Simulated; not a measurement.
## TaN (P6/mmm): energy less the reference against volume, fitted and tested on a withheld row

System: TaN (P6/mmm), 3 N and 3 Ta in the cell. From the study “TaN (P6/mmm): zone-centre modes under pressure”.

Method: DFT PBEsol, scalar-relativistic, plane waves, PAW; PAW set soft_1. Settings shared by all rows: cutoff 420 eV, 9×9×12 k-mesh. Spin-orbit coupling is left out, which can matter for the heavy elements here. The PAW files were made for PBE; the program adapts parts of them to the functional of the run, but their partial waves stay those of PBE, an approximation that was not tested in this session. Only the zone centre was solved, so an instability at another wavevector cannot show here.

Each row is one cell with its response, relaxed at fixed volume as far as symmetry leaves anything free; energies are extrapolated to zero smearing, and E0 is that at rest; imaginary frequencies occur in the series; shape and atoms are relaxed in each cell where symmetry leaves them free; all runs use 9×9×12 k points and Methfessel-Paxton smearing of 0.2 eV.

The table, with one value held back:

```csv
volume (Å³/atom),energy less the reference (meV/atom)
10.214,?
10.441,78.2
10.668,42.5
10.895,18.2
11.122,4.4
11.235,1.1
11.349,0.0
11.576,4.1
11.803,15.8
12.03,34.5
```

**Question.** What energy less the reference should the row at volume = 10.214 Å³/atom hold? Fit a suitable law to the other rows.

**Law.** Energy against volume follows the Birch–Murnaghan form, which is a polynomial in the Eulerian strain: third order, a cubic in t = (V/11.235)^(−2/3) − 1. In symbols, E = c0 + c1 t + c2 t² + c3 t³, with energy less the reference in meV/atom.

**Fit.** Least squares on 9 rows gives c0 = 1.1005, c1 = 326.575, c2 = 24189.4 and c3 = 831.27.

```csv
volume (Å³/atom),t,computed,fit,computed − fit
10.441,0.050076,78.2,78.22,-0.02
10.668,0.035126,42.5,42.45,0.05
10.895,0.020698,18.2,18.23,-0.03
11.122,0.0067619,4.4,4.42,-0.02
11.235,0,1.1,1.10,0.00
11.349,-0.0067079,0.0,0.00,0.00
11.576,-0.019736,4.1,4.07,0.03
11.803,-0.032345,15.8,15.82,-0.02
12.03,-0.044557,34.5,34.50,0.00
```

The slope vanishes at t = -0.006753, so the minimum lies at V = 11.235 × (1 + t)^(−3/2) = 11.35 Å³/atom. There B = V d²E/dV² = (4/9)(1 + t)² (d²E/dt²) / V = 299 GPa.

**Prediction.** At volume = 10.214 Å³/atom, t = 0.065577, so the law predicts 126.77 meV/atom. The computed value is 126.8 meV/atom, within one unit of its last digit of the prediction. The row lies beyond the fitted rows, so this is an extrapolation. The miss is of the size of the rounding of the printed values.

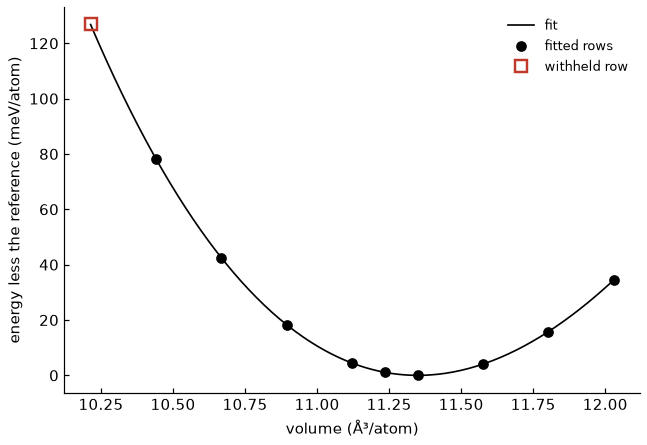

The rows, the fitted law and the withheld row.

Wall times in the study that this comes from, which may hold more runs than are used here (PBEsol, TaN, 6 atoms, k-mesh 9×9×12, cutoff 420 eV), all on 8 threads of Arm Neoverse N1, shared host:

| run | runs | wall time |
| --- | --- | --- |
| cell relaxation | 11 | 8.7 to 23 s each |
| DFPT phonons | 10 | 73 to 84 s each |

[Logs are printed without paths, hosts, clocks, repeated set-up lines and the standing remarks that a program may print on its own settings, such as how far it seeks lower states.]

[Hosts, paths, dates, database ids (printed as entryN), source tags and the programs' standing remarks are cut or masked in the printed files.]
